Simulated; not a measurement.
**H₂O+ (doublet): inputs that go wrong at scale of all distances = 1.475**

2 inputs are run for H₂O+ (doublet) as typed; the log has to tell whether the result can be used and what must change.

Computed with an electronic-structure code, Gaussian basis. Level: the settings change from run to run.

**1. The geometry**

The geometry derives from a PBE0/def2-TZVP stationary point (not a proven minimum). All distances are scaled together.

3 atoms, charge 1, spin multiplicity 2.

Atoms are counted from 1 here; the program's logs count them from 0.

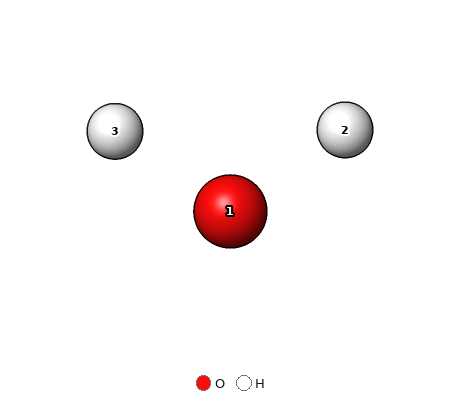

The geometry (oxygen red, hydrogen white); atoms are numbered from 1 in the order of the file.

**2. Try 1**

Contents of in.yaml:

```yaml
crystal:
  periodic: [false, false, false]
  atoms:
    - {symbol: O, position_ang: [0.000000, -0.050430, 0.000000]}
    - {symbol: H, position_ang: [0.000000, 0.400248, -0.640958]}
    - {symbol: H, position_ang: [0.000000, 0.400248, 0.640958]}
basis:
  gaussian: {orbitals: "6-31++G**"}
total_charge: 1
magnetization: {spin_polarized: true, initial_magnetization: 1}
hamiltonian: {xc: hf}
scf: {lower_state_search: full}
output: {forces: true, orbitals: {seedname: orbitals}}
```

Launch:

```bash
dft run in.yaml --threads 1 --pin off --events-out ev --progress --plain --max-ram 2393MiB
```

Log:

```text
Functional definition: HF
  name "HF"
  cite "Fock, Z. Phys. 61, 126 (1930) doi:10.1007/BF01340294"
  parent pbe
  exchange = exact_x
  correlation = 0
277 factors; integrals over basis functions are off by at most 8.7e-4 eV
mean field evaluation 1: about -2052.7489 eV, gradient 2.7e1 eV
mean field evaluation 2: about -2052.7543 eV, gradient 2.7e1 eV
mean field evaluation 4: about -2054.8119 eV, gradient 9.2e-1 eV
mean field evaluation 8: about -2054.8165 eV, gradient 3.5e-4 eV
mean field evaluation 16: about -2054.6595 eV, gradient 4.9e0 eV
mean field evaluation 32: about -2052.7839 eV, gradient 2.5e-5 eV
mean field -2054.81653652 eV, -75.5131149123 hartree, gradient 7.8e-6 eV, S^2 0.754424; 4 other end points of the search recorded, 0 dependent functions left out
the calculation of the forces begins
reference -2054.81653652 eV, -75.5131149123 hartree; 5, 4 occupied and 26, 27 virtual orbitals, 277 factors
Total energy: -2054.81653652 eV, -75.5131149123 hartree
Atom 0 at     0.000000    -0.050430     0.000000 Å, force    -0.000000   -21.715541    -0.000000 eV/Å
Atom 1 at     0.000000     0.400248    -0.640958 Å, force     0.000000    10.857771   -16.869132 eV/Å
Atom 2 at     0.000000     0.400248     0.640958 Å, force     0.000000    10.857771    16.869132 eV/Å
Dipole moment:    -0.000000     0.385672    -0.000000 e Å
```

It took 0.21 s on 1 thread of AMD EPYC 7R13, shared host.

**Diagnosis.** The run converged, which proves nothing about the input. The coordinates are scaled by the bohr-ångström factor. The shortest distance is 0.78 Å, against 1.48 Å in the geometry of step 1. Its energy belongs to another geometry. To mend it, restore the coordinates in ångström.

**3. Try 2**

Contents of in.yaml:

```yaml
crystal:
  periodic: [false, false, false]
  atoms:
    - {symbol: O, position_ang: [0.000000, -0.095295, 0.000000]}
    - {symbol: H, position_ang: [0.000000, 0.756327, -1.211182]}
    - {symbol: H, position_ang: [0.000000, 0.756327, 1.211182]}
basis:
  gaussian: {orbitals: def2-TZVP}
total_charge: 1
magnetization: {spin_polarized: true, initial_magnetization: 9}
hamiltonian: {pseudopotentials: {relativity: scalar}}
correlation: {method: ccsdt, electrons: outside_noble_gas}
scf: {omitted_lower_state_checks: [cluster_reference]}
```

Launched as before.

Log, cut to the lines that bear on the results:

```text
Functional definition: HF
  name "HF"
  cite "Fock, Z. Phys. 61, 126 (1930) doi:10.1007/BF01340294"
  parent pbe
[...]
568 factors; integrals over basis functions are off by at most 1.5e-7 eV
[...]
mean field -1453.14715692 eV, -53.4021730381 hartree, gradient 2.2e-6 eV, S^2 24.750000; 0 other end points of the search recorded, 0 dependent functions left out
reference -1453.14715692 eV, -53.4021730381 hartree; 9, 0 occupied and 34, 43 virtual orbitals, 568 factors
second order -0.91280795 eV of doubles, -0.00000000 eV of singles
cycle   1  -1.03849101 eV  change   -1.3e-1 eV  update   1.5e-2
[...]
cycle   8  -1.07383333 eV  change   -6.3e-7 eV  update   7.7e-7
Total energy: -1454.22099025 eV, -53.4416356852 hartree
Relativity: scalar
Checks for a lower state left out: cluster_reference
```

It took 2.5 s on 1 thread of AMD EPYC 7R13, shared host.

**Diagnosis.** The run converged, which proves nothing about the input. Far too many unpaired electrons are asked for. Its energy belongs to the state of multiplicity 10, not to the doublet that was meant. Cure: set initial_magnetization to that of the wanted state.

**4. Summary**

| try | level | ended | cause | time |
| --- | --- | --- | --- | --- |
| 1 | HF/6-31++G** | converged | the coordinates are scaled by the bohr-ångström factor | 0.21 s |
| 2 | CCSDT on UHF/def2-TZVP | converged | far too many unpaired electrons are asked for | 2.5 s |

2 converged. The input that converges on a wrong geometry or spin is the dangerous one: no error points at it, so geometry and ⟨S²⟩ have to be checked.
